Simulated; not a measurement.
## Single-point calculation of TiO2

System: TiO2 (6 atoms in the cell).
Method: DFT LDA, scalar-relativistic, plane waves, PAW, no spin polarisation.

The structure derives from a Materials Project entry. Figures and captions count atoms from 1; the log counts them from 0 in places.

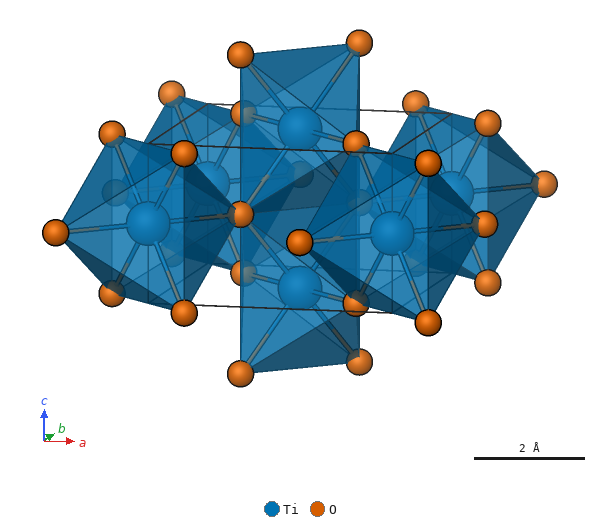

Fig. 1: The structure as given in the input (polyhedral view of the cell of the calculation, seen slightly off an axis; polyhedra are completed across the faces of the cell). An atom can appear more than once, as a periodic image.

## Input file
```yaml
crystal:
  lattice:
    - [4.59983732, 0.0, 0.0]
    - [0.0, 4.59983732, 0.0]
    - [0.0, 0.0, 2.95921356]
  atoms:
    - { symbol: Ti, position: [0.5, 0.5, 0.0] }
    - { symbol: Ti, position: [0.0, 0.0, 0.5] }
    - { symbol: O, position: [0.69567868, 0.69567868, 0.5] }
    - { symbol: O, position: [0.80432132, 0.19567868, 0.0] }
    - { symbol: O, position: [0.19567868, 0.80432132, 0.0] }
    - { symbol: O, position: [0.30432132, 0.30432132, 0.5] }
basis:
  ecutwfc: 420
kpoints:
  mp_grid: { grid: [4, 4, 6] }
hamiltonian:
  xc: lda
scf:
  occupations: { method: gaussian, width: 0.1 }
output:
  forces: true
  stress: true
  eigenvalues: true
```

Run on 8 threads of Arm Neoverse V2, 24 GiB of memory available, shared host.

Launched with:
```bash
dft run input.yaml --threads 8 --pin off --max-ram 20480MiB --backend cpu --events-out ev --progress --plain --runs-dir out
```

## The program's output
```
Engine: dft, aarch64-unknown-linux-gnu
Pseudopotentials: kind: paw
Pseudopotential: Ti, paw, valence charge 12, recommended cutoff 420 eV (normal), Ti.paw
Pseudopotential: O, paw, valence charge 6, recommended cutoff 420 eV (normal), O.paw
Functional definition: SPW92
  exchange = slater_x
  correlation = pw_c
Crystal: 6 atoms, lattice volume = 62.613 Å³
Basis set: ecut = 420 eV, 1217 PW (Γ)
Bands: 30, of which v1, the nominal top of the filled ones, is band 24 counted from 1 (23 counted from 0)
Symmetry: 16 space group operations
Space group: P42/mnm (ITA 136), of the structure as read, at distance tolerance 4.0e-5 Å
k-points: 24 of 96
Non-local potential: Ti, projectors of the file, l = 0: 3, l = 1: 2, l = 2: 3, l = 3: 1
Non-local potential: O, projectors of the file, l = 0: 2, l = 1: 2, l = 2: 1
PAW form: soft (Blöchl's): semilocal exchange-correlation on the pseudo side does not see the compensation charge
PAW frozen core: Ti, regenerated for the run's functional, and the local potential with it (the file was generated under x = pbe(κ = 0.804, μ = 0.2195149727645171), c = pbe(β = 0.06672455060314922))
PAW frozen core: O, regenerated for the run's functional, and the local potential with it (the file was generated under x = pbe(κ = 0.804, μ = 0.2195149727645171), c = pbe(β = 0.06672455060314922))
PAW one-centre angular grid: Ti, 590 points (default); XC on 64 Gauss nodes
PAW one-centre angular grid: O, 110 points (default); XC on 64 Gauss nodes
Initial density: superposition of atomic densities (neutral atoms: chi_scale 0, normalization atom), corrected by the library's trained network
Initial wavefunctions: pseudopotential atomic-orbital guess
Functional: x = slater, c = lda
SCF iter   1: F=—  HF=-7130.395052 eV  |F-HF|=—  |Δ(HF+E_count)|=         —  Δρ=2.34e-2  dr2=3.26e-1  ethr=1.77e-3  ⟨swp⟩=4.8  Hψ=2861  notcnv=0
preconditioner: auto → Resta (q_TF=auto, 2.610 Å⁻¹)  ε∞=9.4  [insulator: Δε(μ)=1.525 eV  Ē_g=9.145 eV  σ=0.100 eV  W_gap=1.00  n_scr=18 (ndim 8)  ℏωp=26.5 eV  f_vac=0.019  D(μ)=0.00/eV (n_scr^D=0)  ε∞_Penn≈9.4]
SCF iter   2: F=—  HF=-7130.345815 eV  |F-HF|=—  |Δ(HF+E_count)|=   4.92e-2  Δρ=1.27e-2  dr2=8.02e-2  ethr=6.79e-4  ⟨swp⟩=2.1  Hψ=1280  notcnv=0  defer=37
SCF iter   3: F=—  HF=-7130.331276 eV  |F-HF|=—  |Δ(HF+E_count)|=   1.45e-2  Δρ=3.80e-3  dr2=6.33e-3  ethr=1.67e-4  ⟨swp⟩=2.0  Hψ=1074  notcnv=0  defer=37
SCF iter   4: F=—  HF=-7130.329552 eV  |F-HF|=—  |Δ(HF+E_count)|=   1.72e-3  Δρ=7.99e-4  dr2=3.15e-4  ethr=1.32e-5  ⟨swp⟩=2.0  Hψ=1253  notcnv=0  defer=37
SCF iter   5: F=—  HF=-7130.329518 eV  |F-HF|=—  |Δ(HF+E_count)|=   3.48e-5  Δρ=1.56e-4  dr2=1.72e-5  ethr=6.56e-7  ⟨swp⟩=2.2  Hψ=969  notcnv=0  defer=37
SCF iter   6: F=—  HF=-7130.329516 eV  |F-HF|=—  |Δ(HF+E_count)|=   1.09e-6  Δρ=5.35e-5  dr2=1.53e-6  ethr=3.59e-8  ⟨swp⟩=2.5  Hψ=1171  notcnv=0  defer=37
SCF iter   7: F=-7130.329516 eV  HF=-7130.329516 eV  |F-HF|=1.97e-8  |Δ(HF+E_count)|=   1.43e-7  Δρ=1.03e-5  dr2=6.90e-8  ethr=2.08e-10  ⟨swp⟩=7.0  Hψ=3175  notcnv=0
SCF 1 converged in 7 iterations: F = -7130.329516 eV  dr2 = 6.90e-8
  greatest PAW one-centre occupation: 0.999 electrons in one spin orbital (limit 2), on the Ti atom at site 1 (counted from 0), in its partial waves of l = 0
```

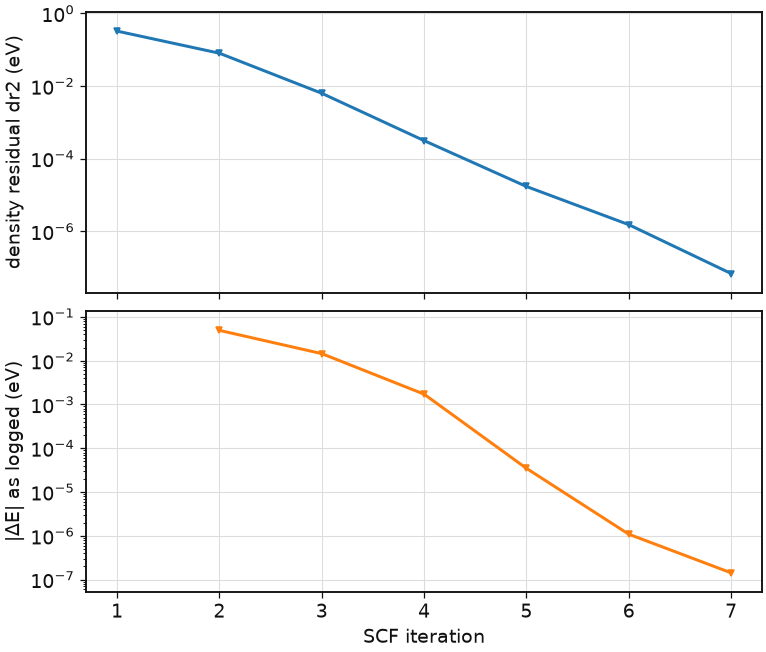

Fig. 2: Convergence of the self-consistent field: density residual dr2 and size of the energy change against the SCF iteration. The residual falls at every step.

```
SCF converged after 7 iterations
Free energy (F): -7130.329516 eV
Harris-Foulkes:  -7130.329516 eV  (|F-HF|=1.97e-8)
Internal energy: -7130.329516 eV  (E = F + TS)
E sigma→0 (E₀):  -7130.329516 eV
Fermi energy:    9.617135 eV
--- Per-component energies (eV) ---
  E_band       = -403.385803
  E_kinetic    = 1239.359665
  E_local      = -3092.800619  (includes V_loc(G=0)·N_el)
  E_nonlocal   = 211.575860
  E_hartree    = 1168.707026
  E_xc         = -484.782485
  E_vxc        = -618.109962  (∫ρ·V_xc dr)
  E_paw        = -2580.343556  (= ΣΔE_a)
  E_vpaw       = -480.837054  (= ΣTr[D̂ρ^β])
  E_aug_tail   = 0.010223  (compensation charges beyond the density's cutoff)
  E_ewald      = -3593.095216
  E_core_change = 1.039587  (= ΣΔE_core)
  E_smearing   = -0.000000  (= −TS)
  E_closure    = -0.000000  (closes the sum)
  Σ components = -7130.329516   (vs F -7130.329516, Δ=0.00e0)
--- Forces (eV/Å), atoms counted from 1 ---
  atom   1  Ti    -0.00000000    -0.00000000    -0.00000000
  atom   2  Ti     0.00000000    -0.00000000     0.00000000
  atom   3  O     -0.09263253    -0.09263253     0.00000000
  atom   4  O      0.09263253    -0.09263253    -0.00000000
  atom   5  O     -0.09263253     0.09263253     0.00000000
  atom   6  O      0.09263253     0.09263253    -0.00000000
  max |Σ_I F_I| component: 1.39e-17 eV/Å
--- Stress (GPa, compression-positive) ---
       -7.978219       0.000000       0.000000
        0.000000      -7.978219       0.000000
        0.000000       0.000000     -11.044569
  P = ⅓ Tr σ = -9.0003 GPa (-90.003 kbar)
--- Band table (eV; the first three rows and the last of 24) ---
  k-point 0: bands = ["-47.5477", "-47.5297", "-24.1814", "-24.1814", "-24.0136", "-24.0136", "-23.9834", "-23.9474", "-9.2072", "-7.9824", "-7.2253", "-7.2253", "2.8939", "3.3362", "3.7037", "4.8988", "4.8988", "6.1396", "6.1396", "6.7315", "8.0238", "8.2685", "8.2685", "8.7280", "10.5063", "10.7756", "11.0524", "11.1523", "11.1523", "13.1410"]
  k-point 1: bands = ["-47.5358", "-47.5202", "-24.1511", "-24.1511", "-24.0998", "-24.0702", "-24.0083", "-24.0083", "-8.9186", "-7.8247", "-7.3583", "-7.3583", "3.2883", "3.6315", "4.0250", "4.6480", "4.6480", "5.9699", "6.6275", "6.6275", "7.0108", "7.7343", "7.7343", "8.5625", "10.9033", "11.0185", "11.0898", "11.4924", "11.4924", "13.0507"]
  k-point 2: bands = ["-47.5111", "-47.5021", "-24.3248", "-24.3093", "-24.0844", "-24.0844", "-24.0034", "-24.0034", "-8.2557", "-7.6226", "-7.6226", "-7.5797", "4.1008", "4.1838", "4.6559", "4.6559", "4.9071", "4.9415", "5.5957", "6.6592", "6.6592", "7.1418", "7.1418", "7.7103", "11.0100", "11.3771", "11.8063", "12.0817", "12.0817", "12.4394"]
  k-point 23: bands = ["-47.4957", "-47.4957", "-24.4288", "-24.4288", "-24.0397", "-24.0397", "-24.0159", "-24.0159", "-7.8522", "-7.8522", "-7.5611", "-7.5611", "3.9201", "3.9201", "4.1005", "4.1005", "5.1776", "5.1776", "5.9786", "5.9786", "7.4175", "7.4175", "8.0503", "8.0503", "11.2551", "11.2551", "11.8614", "11.8614", "11.8789", "11.8789"]
```

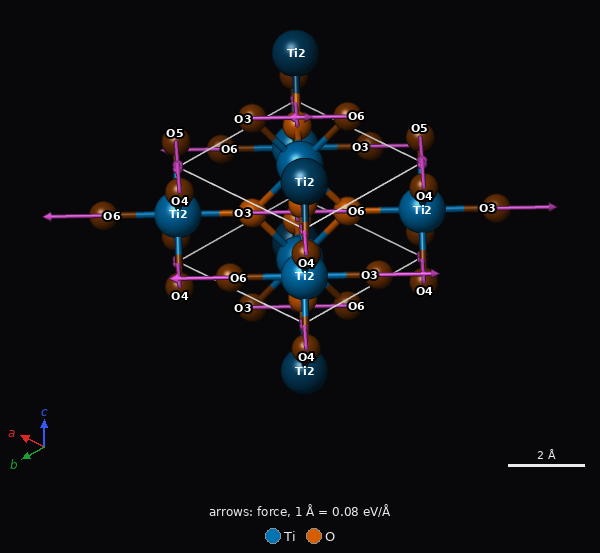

Fig. 3: Forces on the atoms as pink arrows (ball-and-stick view of the cell of the calculation, seen at an oblique angle; neighbours outside the cell are drawn fainter; atoms are numbered from 1 in the order of the input). The largest act on all 4 O atoms (0.13 eV/Å). The geometry is not a stationary point of this energy.

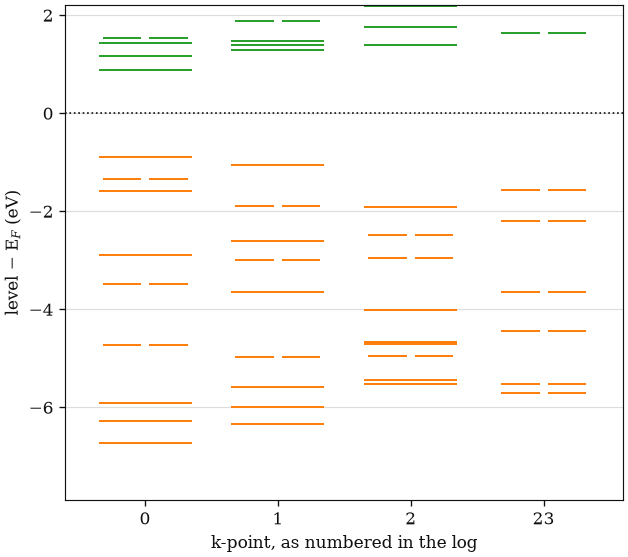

Fig. 4: Kohn–Sham levels near the Fermi level (dotted) at the few k-points that the log prints; levels within 0.02 eV of each other stand side by side. Among these points the highest filled and lowest empty levels are 1.78 eV apart, which is the gap on the mesh.

## Key numbers

| quantity | value |
| --- | --- |
| outcome | converged |
| space group (tolerance 0.01 Å) | P4₂/mnm (136) |
| electrons treated | 48 |
| free energy | −7130.3295 eV |
| Fermi energy | 9.617 eV |
| gap on the k-point mesh | 1.78 eV |
| pressure | −9.00 GPa |
| largest force (length of the vector) | 0.131 eV/Å |
| peak memory | 0.4 GiB |

## Notes

The cell is under a tension of 9.0 GPa at this level, so it is not at its equilibrium volume.
